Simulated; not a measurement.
**Geometry relaxation, with input and output: Sn₂O₃ (part 1 of 2)**

- system: Sn₂O₃ (slab, 5 atoms in the cell)
- method: DFT PBE+D3(BJ), scalar-relativistic, plane waves, PAW, PAW set soft_1, spin-polarised

The structure derives from a Materials Project entry. The input holds or restrains some coordinates. Forces given for the steps count only the free coordinates.

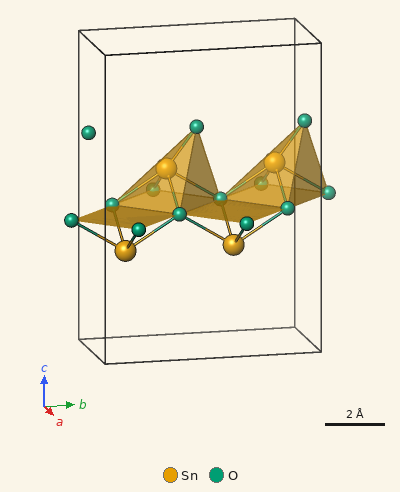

The input geometry (polyhedral view of the 1 × 2 repeat of the cell, with the vacuum cut short, seen slightly off an axis; polyhedra are completed across the faces of the cell). An atom can appear more than once, as a periodic image.

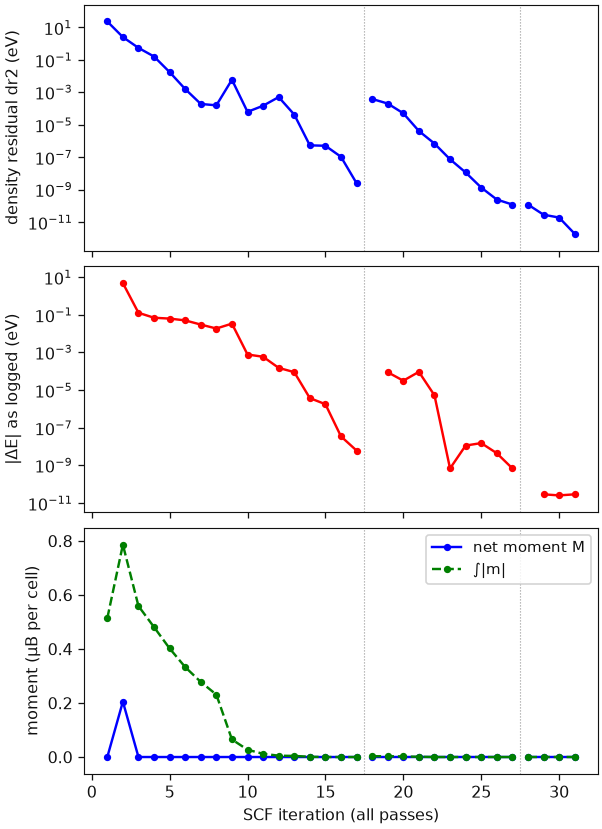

Convergence of the self-consistent field: density residual dr2, size of the energy change and magnetic moment against the SCF iteration. The dotted lines part the SCF passes of the relaxation: geometry steps, rejected trials and re-solves on a re-selected basis. The passes take 17, 10 and 4 iterations. The net moment starts and ends at 0.0 μB per cell, and ∫|m| falls to zero.

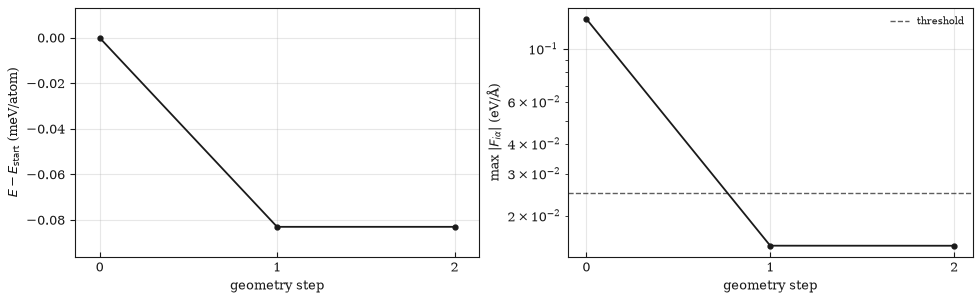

Progress of the restrained relaxation, step by step (the first geometry is step 0 here and step 1 in the log). Over 2 geometry steps the energy falls by 0.1 meV per atom. Largest force component: 0.13 eV/Å at the start, 0.015 eV/Å at the end. The atom that moves furthest is O5 (0.006 Å). Sn stays in place. The cell stays as it was. Among the contacts that change: Sn4–O5 1.861 → 1.856 Å. (Atoms are counted from 1 in the order of the input.)

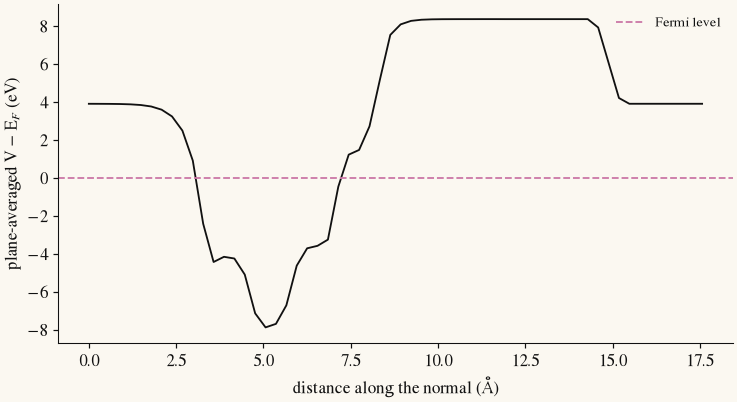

Plane average of the electrostatic potential energy of an electron across the cell, from the Fermi level. The vacuum level lies 8.37 eV above the Fermi level on the upper side and 3.91 eV on the lower.

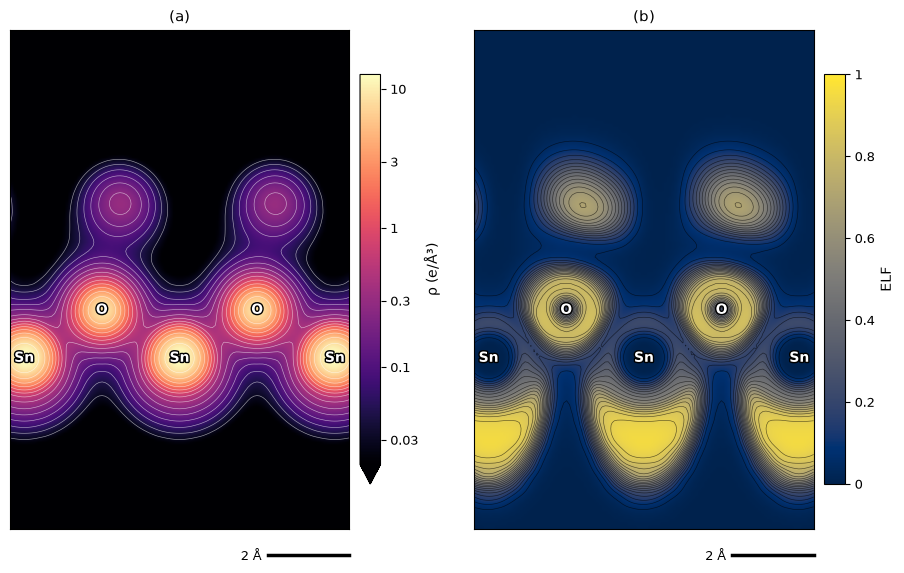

(a) valence electron density; (b) electron localisation function on the (010) plane of the calculation cell, a cut from vacuum to vacuum. The section cuts through Sn and O sites. The density dies away to nearly zero in the vacuum. The fields are those of the smooth PAW valence density.

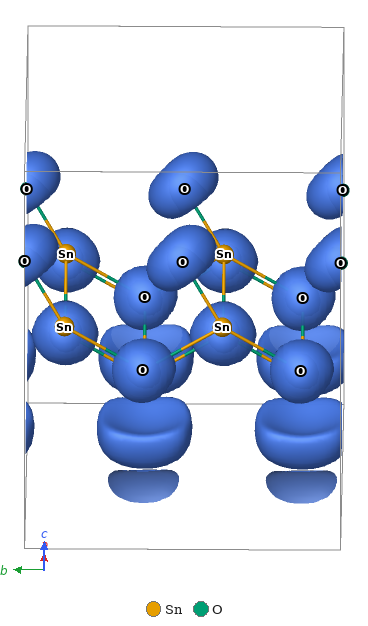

Isosurface of the ELF at 0.75 (blue), seen at an oblique angle. Core shells and regions of very low density are left out. Sticks mark near contacts. Profiles from the grid: Sn–O (1.86 Å): the ELF is about 0.35 at the midpoint.

The input and output of the run follow.

The input
```yaml
crystal:
  lattice:
    - [3.8201629585, 0.0, 0.0]
    - [0.0, 3.8201629585, 0.0]
    - [0.0, 0.0, 17.8630415474]
  atoms:
    - { symbol: Sn, position: [0.75, 0.25, 0.2239260313] }
    - { symbol: O, position: [0.25, 0.25, 0.2900693457] }
    - { symbol: O, position: [0.75, 0.75, 0.2900693457] }
    - { symbol: Sn, position: [0.25, 0.75, 0.3562126601] }
    - { symbol: O, position: [0.375, 1.0, 0.4415210237], spin: 2.0 }
basis:
  ecutwfc: 420
kpoints:
  mp_grid: { grid: [7, 7, 1] }
hamiltonian:
  xc: pbe
  pseudopotentials: { kind: paw, paw: { folder: soft_1 } }
  dispersion: d3bj
scf:
  occupations: { method: gaussian, width: 0.05 }
output:
  forces: true
  eigenvalues: true
  populations: true
  write_density: true
  write_potential: true
  elf: true
  volumetric_format: npy
magnetization:
  spin_polarized: true
relax:
  adjacent_minimum: "off"
  f_tol: 0.025
  max_steps: 16
  constraints: [{ sites: [0, 1, 2, 3] }, { sites: [4], fix: xy }]
efield:
  axis: 3
  dipole_correction: true
  ramp_width: 0.04
```

Command:
```bash
dft run input.yaml --threads 1 --pin off --max-ram 3072MiB --backend cpu --events-out ev --progress --plain --runs-dir out
```

What the program printed
```
Engine: dft, aarch64-unknown-linux-gnu
Pseudopotentials: kind: paw
Pseudopotential: Sn, paw, valence charge 14, recommended cutoff 420 eV (normal), [file]
Pseudopotential: O, paw, valence charge 6, recommended cutoff 420 eV (normal), [file]
Functional definition: PBE
  parameter kappa = 0.804
  parameter beta = 0.06672455060314922
  exchange = pbe_x(kappa = kappa, mu = beta*pi^2/3)
  correlation = pbe_c(beta = beta)
Crystal: 5 atoms, lattice volume = 260.687 Å³
Basis set: ecut = 420 eV, 5099 PW (Γ), exchange–correlation on 54×54×240 points (8 copies of the dense FFT grid, shifted against one another)
Bands: 29, of which v1, the nominal top of the filled ones, is band 23 counted from 1 (22 counted from 0)
Symmetry: 1 space group operations
k-points: 25 of 49 (time reversal used)
Non-local potential: Sn, projectors of the file, l = 0: 2, l = 1: 2, l = 2: 2, l = 3: 1
Non-local potential: O, projectors of the file, l = 0: 2, l = 1: 2, l = 2: 1
PAW form: soft (Blöchl's): semilocal exchange-correlation on the pseudo side does not see the compensation charge
PAW one-centre angular grid: Sn, 590 points (default); XC on 64 Gauss nodes
PAW one-centre angular grid: O, 110 points (default); XC on 64 Gauss nodes
Initial density: superposition of atomic densities (neutral atoms: chi_scale 0, normalization atom)
Starting moments: Σ|m| = 2 μB on 1 of 5 sites
Initial wavefunctions: pseudopotential atomic-orbital guess
Functional: x = pbe(κ = 0.804, μ = 0.2195149727645171), c = pbe(β = 0.06672455060314922)
SCF iter   1: F=—  HF=-13753.498735 eV  |F-HF|=—  |Δ(HF+E_count)|=         —  Δρ=6.68e-2 (↑3.38e-2 ↓6.68e-2)  dr2=2.32e1  dr2_m=2.59e0  M=0.000 μB ∫|m|=0.514 μB  β_m=0.30  ethr=3.10e-3  p=-0.000 e·Å  D=-8.30e-7 V/Å  ΔV_dip=0.00 eV  dr2_dipole=1.39e0  V_vac-E_F(+/−)=7.15/7.15 eV  ⟨swp⟩=7.8  Hψ=7471  notcnv=0
efield: sawtooth ramp at fractional position 0.8127 (placed from the atoms, in the widest stretch of the axis that holds none; the zero of the levels goes with the place), width 0.0400; the density the first Hamiltonian is built on has a dipole p = -0.000 e·Å; the dipole correction subtracts the counter field D = -8.30e-7 V/Å, which shifts the + side's vacuum level by +0.00 eV against the − side's; the planar-averaged density in the ramp window peaks in size at 2.3e-6 e/Å³
preconditioner: auto → Resta (q_TF=auto, 2.043 Å⁻¹)  ε∞=1.8  [insulator: Δε(μ)=0.854 eV  Ē_g=17.887 eV  σ=0.050 eV  W_gap=1.00  n_scr=38 (ndim 8)  ℏωp=15.6 eV  f_vac=0.618  D(μ)=0.00/eV (n_scr^D=0)  ε∞_Penn≈1.8  vacuum switching on, ρ_ref=2.3e-2 e/Å³]
spin=Collinear: Resta preconditioning applied to the charge; magnetization (m = ρ↑ − ρ↓) channel mixes plain (no charge-response kernel on spin).
SCF iter   2: F=—  HF=-13748.708373 eV  |F-HF|=—  |Δ(HF+E_count)|=    4.79e0  Δρ=3.02e-2 (↑3.02e-2 ↓1.53e-2)  dr2=2.54e0  dr2_m=8.11e-1  M=0.205 μB ∫|m|=0.786 μB  β_m=0.30  ethr=3.10e-3  p=-0.401 e·Å  D=-2.78e-1 V/Å  ΔV_dip=4.97 eV  dr2_dipole=2.45e-1  V_vac-E_F(+/−)=7.86/2.89 eV  ⟨swp⟩=4.9  Hψ=4213  notcnv=0  defer=86  κ⁻¹=1.0e0(r=1)
preconditioner: auto → LDOS  [metal: Δε(μ)=0.016 eV  Ē_g=17.164 eV  σ=0.050 eV  W_gap=0.18  n_scr=38 (ndim 8)  ℏωp=15.6 eV  f_vac=0.625  D(μ)=2.06/eV (n_scr^D=6)]
spin=Collinear: LDOS preconditioning applied to the charge; magnetization (m = ρ↑ − ρ↓) channel mixes plain (no charge-response kernel on spin).
SCF iter   3: F=—  HF=-13748.581600 eV  |F-HF|=—  |Δ(HF+E_count)|=   1.27e-1  Δρ=1.95e-2 (↑1.93e-2 ↓1.95e-2)  dr2=5.48e-1  dr2_m=7.30e-1  M=0.000 μB ∫|m|=0.559 μB  β_m=0.30  ethr=3.10e-3  p=-0.334 e·Å  D=-2.32e-1 V/Å  ΔV_dip=4.14 eV  dr2_dipole=2.93e-3  V_vac-E_F(+/−)=8.02/3.88 eV  ⟨swp⟩=2.2  Hψ=2088  notcnv=0  defer=88  κ⁻¹=5.3e-2(r=2)
SCF iter   4: F=—  HF=-13748.651033 eV  |F-HF|=—  |Δ(HF+E_count)|=   6.94e-2  Δρ=1.56e-2 (↑1.56e-2 ↓1.32e-2)  dr2=1.61e-1  dr2_m=4.22e-1  M=0.000 μB ∫|m|=0.481 μB  β_m=0.30  ethr=1.19e-3  p=-0.342 e·Å  D=-2.37e-1 V/Å  ΔV_dip=4.24 eV  dr2_dipole=4.59e-4  V_vac-E_F(+/−)=8.12/3.88 eV  ⟨swp⟩=2.0  Hψ=2078  notcnv=0  defer=90  κ⁻¹=3.4e-3(r=3)
SCF iter   5: F=—  HF=-13748.713546 eV  |F-HF|=—  |Δ(HF+E_count)|=   6.25e-2  Δρ=1.08e-2 (↑1.08e-2 ↓1.02e-2)  dr2=1.76e-2  dr2_m=2.53e-1  M=0.000 μB ∫|m|=0.402 μB  β_m=0.30  ethr=3.49e-4  p=-0.356 e·Å  D=-2.47e-1 V/Å  ΔV_dip=4.41 eV  dr2_dipole=9.14e-5  V_vac-E_F(+/−)=8.22/3.81 eV  ⟨swp⟩=2.2  Hψ=2055  notcnv=0  defer=91  κ⁻¹=5.5e-4(r=4)
SCF iter   6: F=—  HF=-13748.763706 eV  |F-HF|=—  |Δ(HF+E_count)|=   5.02e-2  Δρ=8.31e-3 (↑7.90e-3 ↓8.31e-3)  dr2=1.59e-3  dr2_m=1.57e-1  M=0.000 μB ∫|m|=0.333 μB  β_m=0.30  ethr=3.82e-5  p=-0.361 e·Å  D=-2.50e-1 V/Å  ΔV_dip=4.47 eV  dr2_dipole=2.54e-5  V_vac-E_F(+/−)=8.26/3.79 eV  ⟨swp⟩=2.4  Hψ=2637  notcnv=0  defer=91  κ⁻¹=2.6e-5(r=5)
SCF iter   7: F=—  HF=-13748.793826 eV  |F-HF|=—  |Δ(HF+E_count)|=   3.01e-2  Δρ=6.44e-3 (↑6.44e-3 ↓6.42e-3)  dr2=1.92e-4  dr2_m=9.88e-2  M=0.000 μB ∫|m|=0.278 μB  β_m=0.30  ethr=3.45e-6  p=-0.361 e·Å  D=-2.51e-1 V/Å  ΔV_dip=4.47 eV  dr2_dipole=4.50e-6  V_vac-E_F(+/−)=8.27/3.80 eV  ⟨swp⟩=3.1  Hψ=2571  notcnv=0  defer=91
Mixer restart at iter 7: flushing history
spin-set hold released at iteration 7 (site moments contracting): the magnetisation degrees of freedom join the quasi-Newton model from the next iteration; the mixer history was flushed
SCF iter   8: F=—  HF=-13748.812431 eV  |F-HF|=—  |Δ(HF+E_count)|=   1.86e-2  Δρ=5.20e-3 (↑5.10e-3 ↓5.20e-3)  dr2=1.58e-4  dr2_m=6.34e-2  M=0.000 μB ∫|m|=0.231 μB  β_m=0.54  ethr=4.18e-7  p=-0.360 e·Å  D=-2.50e-1 V/Å  ΔV_dip=4.46 eV  dr2_dipole=7.13e-6  V_vac-E_F(+/−)=8.29/3.83 eV  ⟨swp⟩=3.6  Hψ=3141  notcnv=0  defer=91
density mixer auto → msr1: a metal under ldos (density of states about μ 0.30 of a free-electron gas's, 38 screened modes)
SCF iter   9: F=—  HF=-13748.846215 eV  |F-HF|=—  |Δ(HF+E_count)|=   3.38e-2  Δρ=1.61e-3 (↑1.61e-3 ↓6.20e-4)  dr2=5.99e-3  dr2_m=2.81e-3  M=0.000 μB ∫|m|=0.065 μB  β_m=0.53  ethr=3.43e-7  p=-0.368 e·Å  D=-2.55e-1 V/Å  ΔV_dip=4.56 eV  dr2_dipole=1.11e-3  V_vac-E_F(+/−)=8.37/3.81 eV  ⟨swp⟩=4.8  Hψ=4653  notcnv=0  defer=91
SCF iter  10: F=—  HF=-13748.846990 eV  |F-HF|=—  |Δ(HF+E_count)|=   7.75e-4  Δρ=4.18e-4 (↑3.87e-4 ↓4.18e-4)  dr2=6.27e-5  dr2_m=3.79e-4  M=0.000 μB ∫|m|=0.027 μB  β_m=0.77  ethr=3.43e-7  p=-0.360 e·Å  D=-2.50e-1 V/Å  ΔV_dip=4.46 eV  dr2_dipole=1.37e-5  V_vac-E_F(+/−)=8.37/3.91 eV  ⟨swp⟩=3.6  Hψ=3305  notcnv=0  defer=91
SCF iter  11: F=—  HF=-13748.847578 eV  |F-HF|=—  |Δ(HF+E_count)|=   5.88e-4  Δρ=2.11e-4 (↑1.64e-4 ↓2.11e-4)  dr2=1.49e-4  dr2_m=6.30e-5  M=0.000 μB ∫|m|=0.012 μB  β_m=0.84  ethr=3.40e-8  p=-0.362 e·Å  D=-2.51e-1 V/Å  ΔV_dip=4.49 eV  dr2_dipole=8.01e-6  V_vac-E_F(+/−)=8.37/3.88 eV  ⟨swp⟩=27.0  Hψ=20177  notcnv=0
SCF iter  12: F=—  HF=-13748.847729 eV  |F-HF|=—  |Δ(HF+E_count)|=   1.51e-4  Δρ=2.25e-4 (↑2.25e-4 ↓1.80e-4)  dr2=5.08e-4  dr2_m=1.10e-5  M=0.000 μB ∫|m|=0.005 μB  β_m=0.61  ethr=1.36e-7  p=-0.359 e·Å  D=-2.49e-1 V/Å  ΔV_dip=4.46 eV  dr2_dipole=1.35e-5  V_vac-E_F(+/−)=8.37/3.91 eV  ⟨swp⟩=3.2  Hψ=2915  notcnv=0  recentre
SCF iter  13: F=—  HF=-13748.847640 eV  |F-HF|=—  |Δ(HF+E_count)|=   8.96e-5  Δρ=9.94e-5 (↑7.17e-5 ↓9.94e-5)  dr2=4.26e-5  dr2_m=8.52e-6  M=0.000 μB ∫|m|=0.004 μB  β_m=0.50  ethr=1.36e-7  p=-0.361 e·Å  D=-2.51e-1 V/Å  ΔV_dip=4.48 eV  dr2_dipole=2.45e-8  V_vac-E_F(+/−)=8.37/3.89 eV  ⟨swp⟩=3.2  Hψ=2796  notcnv=0
SCF iter  14: F=—  HF=-13748.847643 eV  |F-HF|=—  |Δ(HF+E_count)|=   3.74e-6  Δρ=2.45e-5 (↑2.29e-5 ↓2.45e-5)  dr2=5.40e-7  dr2_m=1.26e-6  M=0.000 μB ∫|m|=0.001 μB  β_m=0.75  ethr=3.40e-8  p=-0.361 e·Å  D=-2.51e-1 V/Å  ΔV_dip=4.48 eV  dr2_dipole=3.12e-8  V_vac-E_F(+/−)=8.37/3.90 eV  ⟨swp⟩=19.2  Hψ=15685  notcnv=0
SCF iter  15: F=—  HF=-13748.847645 eV  |F-HF|=—  |Δ(HF+E_count)|=   1.78e-6  Δρ=8.39e-6 (↑8.39e-6 ↓7.80e-6)  dr2=5.08e-7  dr2_m=5.26e-8  M=0.000 μB ∫|m|=0.000 μB  β_m=0.62  ethr=1.17e-9  p=-0.361 e·Å  D=-2.51e-1 V/Å  ΔV_dip=4.48 eV  dr2_dipole=3.92e-8  V_vac-E_F(+/−)=8.37/3.90 eV  ⟨swp⟩=15.1  Hψ=13970  notcnv=0
SCF iter  16: F=—  HF=-13748.847645 eV  |F-HF|=—  |Δ(HF+E_count)|=   3.47e-8  Δρ=3.89e-6 (↑3.89e-6 ↓3.60e-6)  dr2=1.06e-7  dr2_m=1.44e-8  M=0.000 μB ∫|m|=0.000 μB  β_m=0.57  ethr=1.10e-9  p=-0.361 e·Å  D=-2.51e-1 V/Å  ΔV_dip=4.48 eV  dr2_dipole=1.90e-9  V_vac-E_F(+/−)=8.37/3.90 eV  ⟨swp⟩=13.3  Hψ=12346  notcnv=0
SCF iter  17: F=-13748.847645 eV  HF=-13748.847645 eV  |F-HF|=1.25e-9  |Δ(HF+E_count)|=   6.14e-9  Δρ=1.46e-6 (↑1.46e-6 ↓1.31e-6)  dr2=2.50e-9  dr2_m=4.14e-9  M=0.000 μB ∫|m|=0.000 μB  ethr=2.30e-10  p=-0.361 e·Å  D=-2.51e-1 V/Å  ΔV_dip=4.48 eV  dr2_dipole=3.50e-10  V_vac-E_F(+/−)=8.37/3.90 eV  ⟨swp⟩=11.3  Hψ=10326  notcnv=0
WARN: the starting moments were not kept: the SCF closed with an absolute magnetisation of 6.9e-5 μB, where they sum to 2 μB in size (1 site). That is at most 0.1 of that sum. Measured as dr2_m measures the in/out step, that magnetisation stands 1.6e-9 eV from none, at or under the dr2_threshold of 1.6e-5 eV: it is no larger than a step whose dr2_m would equal this threshold. The system may hold no moment; this SCF shows only that its start led to no more than that. To try another start: raise the starting moments (crystal.atoms[].spin, magnetization.per_species, magnetization.initial_magnetization, or on a non-collinear deck that types none of these the spinor_matrix: blocks that start its atoms; where the total moment is fixed, keep their sum and leave initial_magnetization as it is; typed ones take the place of any that the run laid by itself, positive ones on a crystal's lanthanoids without a Hubbard term where scf.initial_density.shell_occupations: [] is typed) or, if the notice of its spin-set hold's release reads "site moments contracting" or "site moments show no strong build", lengthen the hold (scf.mixing.spin_hold: { on: { confirm: 4 } }). Each may lead to a state that holds a moment. A second SCF, from the converged charge density, with the starting moments and any scf.initial_density.shell_occupations laid on it anew, would have followed, and was not run: the deck does not ask for one (magnetization.retry_lost_moments is false, the default). To let it run, set magnetization.retry_lost_moments: true and run the deck again, where that key's refused combinations let it; where memory then withholds it, that run's warning says so.
SCF 1 converged in 17 iterations: F = -13748.847645 eV  dr2 = 2.50e-9
  greatest PAW one-centre occupation: 0.994 electrons in one spin orbital (limit 2), on the Sn atom at site 3 (counted from 0), in its partial waves of l = 2
relax step   1: F+E_penalty+E_count = -13748.84764517 eV  Δ(F+E_penalty+E_count) = +0.000e0 eV  max|allowed force component| = 1.334e-1 eV/Å  Δτ_max = 0.0000 Å  (17 SCF iters, dr2 threshold 1.56e-5 eV, accepted)
Initial density: handed on by an earlier stage of this run
Starting moments: Σ|m| = 2 μB on 1 of 5 sites; this step starts from the density that it was given
Initial wavefunctions: those handed on with the density
iter 1 solved again at ethr=8.86e-7 eV; its pass at ethr=3.10e-3 eV (dr2=4.08e-4 eV) is discarded
```

Timing: a run of the PBE+D3(BJ) relaxation behind this (5 atoms in its input) needed 3.2 min on one thread of Arm Neoverse V2, with a peak memory of 0.63 GiB. The host was shared, and the program was a development build.
